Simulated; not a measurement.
# Where C_Ga puts its levels in the gap of GaN (P6_3mc)

Charge states of C_Ga in GaN (P6_3mc), set against the band edges. Model: a cell of 72 host atoms with 1 Ga taken out and 1 C put in.

Main program and level: unnamed code; place-levels on r2SCAN runs: charge-transition levels and formation energies with image-charge correction and potential alignment at the atomic sites; PAW set soft_1.

The experiments to compare with:

“Momentum selectivity and anisotropy effects in the nitrogen K-edge resonant inelastic X-ray scattering from GaN” (2004, arxiv:cond-mat/0412304) quotes from earlier work for GaN, wurtzite (quoted literature value, sample not specified): band gap (experimental optical band gap (direct, Gamma)) 3.4 eV [Rounded literature optical gap quoted in passing for comparison with the calculation …].

## (1) Set-up

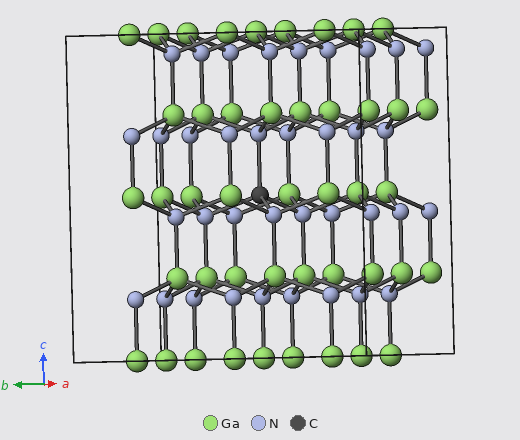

Start, viewed from a free direction; gallium green, nitrogen light blue, carbon dark grey. Some periodic images of atoms are drawn too.

The cell holds 72 atoms: 35 Ga, 36 N and 1 C. Its edges and angles: a = 9.550 Å, b = 9.550 Å, c = 10.368 Å, α = 90.0°, β = 90.0°, γ = 120.0°. It derives from GaN (space group P6_3mc). Nearest the centre at fractional (0.444, 0.556, 0.500): C34 at 0.00 Å, N11 at 1.95 Å, N43 at 1.95 Å, N35 at 1.95 Å, N40 at 1.95 Å, Ga9 at 3.18 Å, Ga13 at 3.18 Å, Ga41 at 3.18 Å.

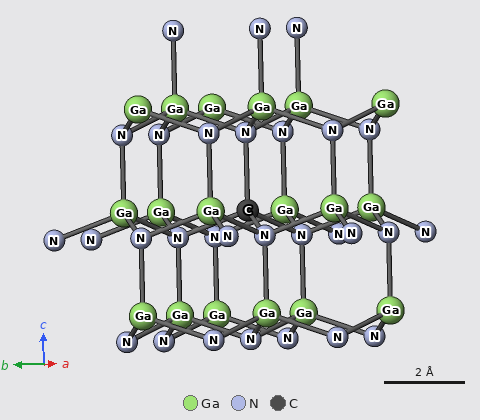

The atoms within 5 Å of the centre.

Coordinates:

```xyz
72
Lattice="9.5498 0.0000 0.0000 -4.7749 8.2704 0.0000 0.0000 0.0000 10.3677" Properties=species:S:1:pos:R:3 pbc="T T T"
Ga    1.5916    0.9189    2.5873
Ga    0.0000    1.8379    5.1792
N     1.5916    0.9189    4.5405
N     0.0000    1.8379    1.9486
Ga    1.5916    0.9189    7.7711
Ga    0.0000    1.8379   10.3630
N     1.5916    0.9189    9.7243
N     0.0000    1.8379    7.1324
Ga    0.0000    3.6757    2.5873
Ga   -1.5916    4.5947    5.1792
N     0.0000    3.6757    4.5405
N    -1.5916    4.5947    1.9486
Ga    0.0000    3.6757    7.7711
Ga   -1.5916    4.5947   10.3630
N     0.0000    3.6757    9.7243
N    -1.5916    4.5947    7.1324
Ga   -1.5916    6.4325    2.5873
Ga   -3.1833    7.3515    5.1792
N    -1.5916    6.4325    4.5405
N    -3.1833    7.3515    1.9486
Ga   -1.5916    6.4325    7.7711
Ga   -3.1833    7.3515   10.3630
N    -1.5916    6.4325    9.7243
N    -3.1833    7.3515    7.1324
Ga    4.7749    0.9189    2.5873
Ga    3.1833    1.8379    5.1792
N     4.7749    0.9189    4.5405
N     3.1833    1.8379    1.9486
Ga    4.7749    0.9189    7.7711
Ga    3.1833    1.8379   10.3630
N     4.7749    0.9189    9.7243
N     3.1833    1.8379    7.1324
Ga    3.1833    3.6757    2.5873
C     1.5916    4.5947    5.1792
N     3.1833    3.6757    4.5405
N     1.5916    4.5947    1.9486
Ga    3.1833    3.6757    7.7711
Ga    1.5916    4.5947   10.3630
N     3.1833    3.6757    9.7243
N     1.5916    4.5947    7.1324
Ga    1.5916    6.4325    2.5873
Ga    0.0000    7.3515    5.1792
N     1.5916    6.4325    4.5405
N     0.0000    7.3515    1.9486
Ga    1.5916    6.4325    7.7711
Ga    0.0000    7.3515   10.3630
N     1.5916    6.4325    9.7243
N     0.0000    7.3515    7.1324
Ga    7.9582    0.9189    2.5873
Ga    6.3665    1.8379    5.1792
N     7.9582    0.9189    4.5405
N     6.3665    1.8379    1.9486
Ga    7.9582    0.9189    7.7711
Ga    6.3665    1.8379   10.3630
N     7.9582    0.9189    9.7243
N     6.3665    1.8379    7.1324
Ga    6.3665    3.6757    2.5873
Ga    4.7749    4.5947    5.1792
N     6.3665    3.6757    4.5405
N     4.7749    4.5947    1.9486
Ga    6.3665    3.6757    7.7711
Ga    4.7749    4.5947   10.3630
N     6.3665    3.6757    9.7243
N     4.7749    4.5947    7.1324
Ga    4.7749    6.4325    2.5873
Ga    3.1833    7.3515    5.1792
N     4.7749    6.4325    4.5405
N     3.1833    7.3515    1.9486
Ga    4.7749    6.4325    7.7711
Ga    3.1833    7.3515   10.3630
N     4.7749    6.4325    9.7243
N     3.1833    7.3515    7.1324
```

The host's dielectric constants go in as inputs: (5.83, 5.83, 6.02) for the electrons alone, (10.10, 10.10, 11.19) with the ions, computed on the host (DFPT, PBEsol, on the r2SCAN cell), and a cell off the functional's own equilibrium shifts the ionic part.

The cell's shortest repeat is 9.5 Å.

## (2) What was run first

A transition level is the Fermi level at which two charge states cost the same, so each charge needs its own total energy, at its own relaxed structure.

Random displacements of about 0.05 Å break the site symmetry at the start, so that the relaxation can reach a distorted minimum if there is one. Forces are taken at one point at (¼, ¼, ¼). The cell holds 1 electron more than the neutral one, with a uniform background that keeps it neutral on the whole.

The sampling was tested on the host first: at the k-points planned (1x1x1 shifted 0.25 0.25 0.25) its energy lies -0.023 eV an atom from the dense-mesh value, a large miss, so this sampling is coarse for the host.

One state's input; the others differ in charge, spin, start and seed, and in occupations where the table says so.

qm1.relax/input.yaml reads:

```yaml
crystal:
  lattice:
    - [9.54981763, 0.0, 0.0]
    - [-4.77490882, 8.27038467, 0.0]
    - [0.0, 0.0, 10.36766323]
  atoms:
    - { symbol: Ga, position: [0.22222222, 0.11111111, 0.24955312] }
    - { symbol: Ga, position: [0.11111111, 0.22222222, 0.49955312] }
    - { symbol: "N", position: [0.22222222, 0.11111111, 0.43794688] }
    - { symbol: "N", position: [0.11111111, 0.22222222, 0.18794688] }
    - { symbol: Ga, position: [0.22222222, 0.11111111, 0.74955312] }
    - { symbol: Ga, position: [0.11111111, 0.22222222, 0.99955312] }
    - { symbol: "N", position: [0.22222222, 0.11111111, 0.93794688] }
    - { symbol: "N", position: [0.11111111, 0.22222222, 0.68794688] }
    - { symbol: Ga, position: [0.22222222, 0.44444444, 0.24955312] }
    - { symbol: Ga, position: [0.11111111, 0.55555556, 0.49955312] }
    - { symbol: "N", position: [0.22222222, 0.44444444, 0.43794688] }
    - { symbol: "N", position: [0.11111111, 0.55555556, 0.18794688] }
    - { symbol: Ga, position: [0.22222222, 0.44444444, 0.74955312] }
    - { symbol: Ga, position: [0.11111111, 0.55555556, 0.99955312] }
    - { symbol: "N", position: [0.22222222, 0.44444444, 0.93794688] }
    - { symbol: "N", position: [0.11111111, 0.55555556, 0.68794688] }
    - { symbol: Ga, position: [0.22222222, 0.77777778, 0.24955312] }
    - { symbol: Ga, position: [0.11111111, 0.88888889, 0.49955312] }
    - { symbol: "N", position: [0.22222222, 0.77777778, 0.43794688] }
    - { symbol: "N", position: [0.11111111, 0.88888889, 0.18794688] }
    - { symbol: Ga, position: [0.22222222, 0.77777778, 0.74955312] }
    - { symbol: Ga, position: [0.11111111, 0.88888889, 0.99955312] }
    - { symbol: "N", position: [0.22222222, 0.77777778, 0.93794688] }
    - { symbol: "N", position: [0.11111111, 0.88888889, 0.68794688] }
    - { symbol: Ga, position: [0.55555556, 0.11111111, 0.24955312] }
    - { symbol: Ga, position: [0.44444444, 0.22222222, 0.49955312] }
    - { symbol: "N", position: [0.55555556, 0.11111111, 0.43794688] }
    - { symbol: "N", position: [0.44444444, 0.22222222, 0.18794688] }
    - { symbol: Ga, position: [0.55555556, 0.11111111, 0.74955312] }
    - { symbol: Ga, position: [0.44444444, 0.22222222, 0.99955312] }
    - { symbol: "N", position: [0.55555556, 0.11111111, 0.93794688] }
    - { symbol: "N", position: [0.44444444, 0.22222222, 0.68794688] }
    - { symbol: Ga, position: [0.55555556, 0.44444444, 0.24955312] }
    - { symbol: C, position: [0.44444444, 0.55555556, 0.49955312] }
    - { symbol: "N", position: [0.55555556, 0.44444444, 0.43794688] }
    - { symbol: "N", position: [0.44444444, 0.55555556, 0.18794688] }
    - { symbol: Ga, position: [0.55555556, 0.44444444, 0.74955312] }
    - { symbol: Ga, position: [0.44444444, 0.55555556, 0.99955312] }
    - { symbol: "N", position: [0.55555556, 0.44444444, 0.93794688] }
    - { symbol: "N", position: [0.44444444, 0.55555556, 0.68794688] }
    - { symbol: Ga, position: [0.55555556, 0.77777778, 0.24955312] }
    - { symbol: Ga, position: [0.44444444, 0.88888889, 0.49955312] }
    - { symbol: "N", position: [0.55555556, 0.77777778, 0.43794688] }
    - { symbol: "N", position: [0.44444444, 0.88888889, 0.18794688] }
    - { symbol: Ga, position: [0.55555556, 0.77777778, 0.74955312] }
    - { symbol: Ga, position: [0.44444444, 0.88888889, 0.99955312] }
    - { symbol: "N", position: [0.55555556, 0.77777778, 0.93794688] }
    - { symbol: "N", position: [0.44444444, 0.88888889, 0.68794688] }
    - { symbol: Ga, position: [0.88888889, 0.11111111, 0.24955312] }
    - { symbol: Ga, position: [0.77777778, 0.22222222, 0.49955312] }
    - { symbol: "N", position: [0.88888889, 0.11111111, 0.43794688] }
    - { symbol: "N", position: [0.77777778, 0.22222222, 0.18794688] }
    - { symbol: Ga, position: [0.88888889, 0.11111111, 0.74955312] }
    - { symbol: Ga, position: [0.77777778, 0.22222222, 0.99955312] }
    - { symbol: "N", position: [0.88888889, 0.11111111, 0.93794688] }
    - { symbol: "N", position: [0.77777778, 0.22222222, 0.68794688] }
    - { symbol: Ga, position: [0.88888889, 0.44444444, 0.24955312] }
    - { symbol: Ga, position: [0.77777778, 0.55555556, 0.49955312] }
    - { symbol: "N", position: [0.88888889, 0.44444444, 0.43794688] }
    - { symbol: "N", position: [0.77777778, 0.55555556, 0.18794688] }
    - { symbol: Ga, position: [0.88888889, 0.44444444, 0.74955312] }
    - { symbol: Ga, position: [0.77777778, 0.55555556, 0.99955312] }
    - { symbol: "N", position: [0.88888889, 0.44444444, 0.93794688] }
    - { symbol: "N", position: [0.77777778, 0.55555556, 0.68794688] }
    - { symbol: Ga, position: [0.88888889, 0.77777778, 0.24955312] }
    - { symbol: Ga, position: [0.77777778, 0.88888889, 0.49955312] }
    - { symbol: "N", position: [0.88888889, 0.77777778, 0.43794688] }
    - { symbol: "N", position: [0.77777778, 0.88888889, 0.18794688] }
    - { symbol: Ga, position: [0.88888889, 0.77777778, 0.74955312] }
    - { symbol: Ga, position: [0.77777778, 0.88888889, 0.99955312] }
    - { symbol: "N", position: [0.88888889, 0.77777778, 0.93794688] }
    - { symbol: "N", position: [0.77777778, 0.88888889, 0.68794688] }
  host:
    repeats: [3, 3, 2]
    atoms:
      - { symbol: Ga, position: [0.66666667, 0.33333333, 0.49910624] }
      - { symbol: Ga, position: [0.33333333, 0.66666667, 0.99910624] }
      - { symbol: "N", position: [0.66666667, 0.33333333, 0.87589376] }
      - { symbol: "N", position: [0.33333333, 0.66666667, 0.37589376] }
total_charge: -1
basis:
  ecutwfc: 500
  xc_grid: 2
hamiltonian:
  xc: r2scan
  pseudopotentials: { kind: paw, paw: { folder: soft_1 } }
kpoints:
  mp_grid: { grid: [1, 1, 1], shift: [0.25, 0.25, 0.25] }
scf:
  occupations: { method: fixed }
  max_iter: 100
output:
  forces: true
  charged_corrections:
    epsilon: [5.83, 5.83, 6.02]
    static_epsilon: [10.1, 10.1, 11.19]
    defect_position: [0.444444, 0.555556, 0.499553]
relax:
  f_tol: 0.02
  max_steps: 80
  random_displacement: { amplitude: 0.05, seed: 9694 }
checkpoint:
  write: "../qm1.relax.run"
  compress: false
  write_wavefunctions: true
  write_every: 100000
```

Command:

```console
$ dft run input.yaml --threads 8 --pin off --max-ram 15073MiB --backend cpu --events-out ev --progress --plain --runs-dir out
```

The relaxed structure is kept and the sampling changed to a 2×2×2 shifted mesh.

The run of this state that the levels use, under r2SCAN:

qm1.point/input.yaml reads:

```yaml
crystal:
  checkpoint: "../qm1.relax.run"
  host: checkpoint
total_charge: -1
basis:
  ecutwfc: 500
  xc_grid: 2
hamiltonian:
  xc: r2scan
  pseudopotentials: { kind: paw, paw: { folder: soft_1 } }
kpoints:
  mp_grid: { grid: [2, 2, 2], shift: [0.5, 0.5, 0.5] }
scf:
  occupations: { method: fermi_dirac, width: 0.01 }
  max_iter: 100
output:
  forces: true
  eigenvalues: true
  charged_corrections:
    epsilon: [5.83, 5.83, 6.02]
    static_epsilon: [10.1, 10.1, 11.19]
    defect_position: [0.444444, 0.555556, 0.499553]
  eigenstates: { localisation: true }
  populations: true
  band_densities: [{ bands: [v1, v1] }, { bands: [c1, c1] }]
  write_density: true
  write_potential: true
  volumetric_format: npy
checkpoint:
  read: "../qm1.relax.run"
  write: "../qm1.point.run"
  compress: false
  write_wavefunctions: false
  write_every: 100000
```

Relaxations under r2SCAN at one point at (¼, ¼, ¼); times on 8 threads of Arm Neoverse N1, shared host:

| charge | moment (μB) | occupations | outcome | steps | largest displacement against the far atoms (Å) | time |
| --- | --- | --- | --- | --- | --- | --- |
| −1 | 0 | fixed | converged | 17 | 0.78 | 10 min |
| 0 | 1 | fixed | converged | 11 | 0.46 | 15 min |
| +1 | 0 | fixed | converged | 7 | 0.37 | 4.5 min |

Single points under r2SCAN at a 2×2×2 shifted mesh; times on 8 threads of Arm Neoverse N1, shared host:

| charge | moment (μB) | occupations | outcome | time |
| --- | --- | --- | --- | --- |
| −1 | 0 | fermi-dirac | converged | 3.6 min |
| 0 | 1 | fermi-dirac | converged | 7.1 min |
| +1 | 0 | fermi-dirac | converged | 3.1 min |

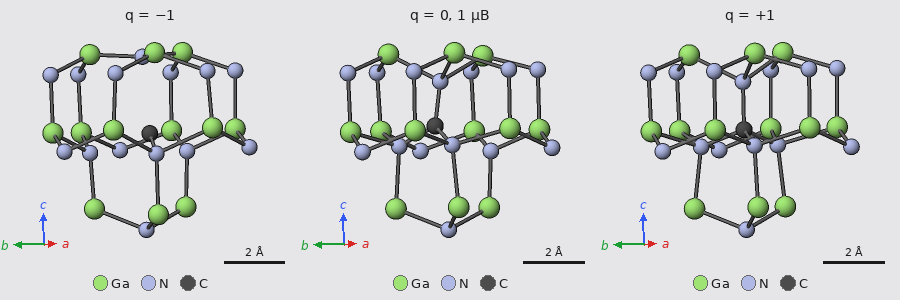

The structures near the centre after relaxation with r2SCAN, by charge.

Distances (Å) from C34 to the nearest atoms after relaxation with r2SCAN:

| charge | moment (μB) | 1. | 2. | 3. | 4. | 5. | 6. |
| --- | --- | --- | --- | --- | --- | --- | --- |
| −1 | 0 | N 1.25 | N 2.47 | N 2.48 | Ga 2.66 | Ga 2.68 | N 2.71 |
| 0 | 1 | N 1.49 | N 1.49 | N 1.49 | N 2.62 | Ga 2.82 | Ga 2.82 |
| +1 | 0 | N 1.58 | N 1.58 | N 1.58 | N 1.59 | Ga 3.10 | Ga 3.10 |

[end of part 1 of 2]

[Logs are printed without paths, hosts, clocks, repeated set-up lines and the standing remarks that a program may print on its own settings, such as how far it seeks lower states.]

[Hosts, paths, dates, database ids (printed as entryN), source tags and the programs' standing remarks are cut or masked in the printed files.]

[Where a table of states has a column of steps, it counts the stored structures, which are thinned; the runs took as many ionic steps or more.]

[A defect's name tells the site on which it was built; relaxed atoms can leave that site.]

[For some hosts the program warned that the k-mesh of the response run may be too coarse for force constants and the static dielectric constant; such warnings are not shown here.]
